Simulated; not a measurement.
Input of the run:

```
crystal:
  lattice:
    - [3.0299519212, 0.0, 0.0]
    - [0.0, 3.0299519212, 0.0]
    - [0.0, 0.0, 3.6919992248]
  atoms:
    - { symbol: Hg, position: [0.0, 0.0, 0.0] }
    - { symbol: Pd, position: [0.5, 0.5, 0.5] }
basis:
  ecutwfc: 420
  ecutrho_ratio: 4
kpoints:
  mp_grid: { grid: [8, 8, 8] }
  band_path:
    path:
      - [[0.0, 0.0, 0.0], [0.0, 0.5, 0.0], [0.5, 0.5, 0.0], [0.0, 0.0, 0.0], [0.0, 0.0, 0.5], [0.0, 0.5, 0.5], [0.5, 0.5, 0.5], [0.0, 0.0, 0.5]]
      - [[0.0, 0.5, 0.0], [0.0, 0.5, 0.5]]
      - [[0.5, 0.5, 0.0], [0.5, 0.5, 0.5]]
    npoints: 10
hamiltonian:
  xc: pbe
scf:
  occupations: { method: gaussian, width: 0.05 }
output:
  forces: true
  stress: true
  eigenvalues: true
  populations: true
  eigenstates:
    nscf_kmesh: { grid: [16, 16, 14] }
    de_dk: true
    e_range: [-2.5, 2.5]
  write_density: true
  write_potential: true
  elf: true
  volumetric_format: npy
magnetization:
  noncollinear: true
  spin_orbit: true
```

Launched with:
```bash
dft run input.yaml --threads 4 --pin off --max-ram 9216MiB --backend cpu --events-out ev --progress --plain --runs-dir out
```

What will the band structure look like? The path is Γ–X–M–Γ–Z–R–A–Z|X–R|M–A.

A metal: 4 spinor bands cross the Fermi level along this path (the two partners of a degenerate pair count as two). Bands cross the Fermi level on Γ–Z, R–A, A–Z, X–R and M–A, and not on Γ–X, X–M, M–Γ and Z–R. At Γ the nearest levels lie 1.23 eV below and 2.53 eV above the Fermi level.

The cell is at 7 GPa in this functional.

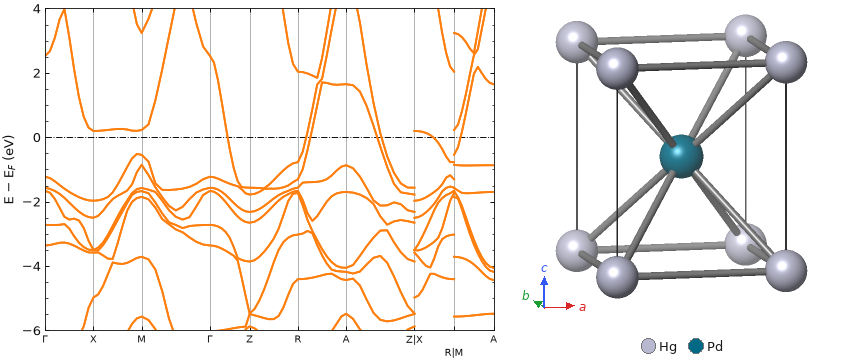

Band structure, beside the structure. Energies are counted from the Fermi level.

The PBE single point with spin-orbit coupling behind this (2 atoms in its input) took 43 s (wall time) on 4 threads of Arm Neoverse V1, with a peak memory of 0.85 GiB. The host was shared, so the time is rough. The program was a development build.
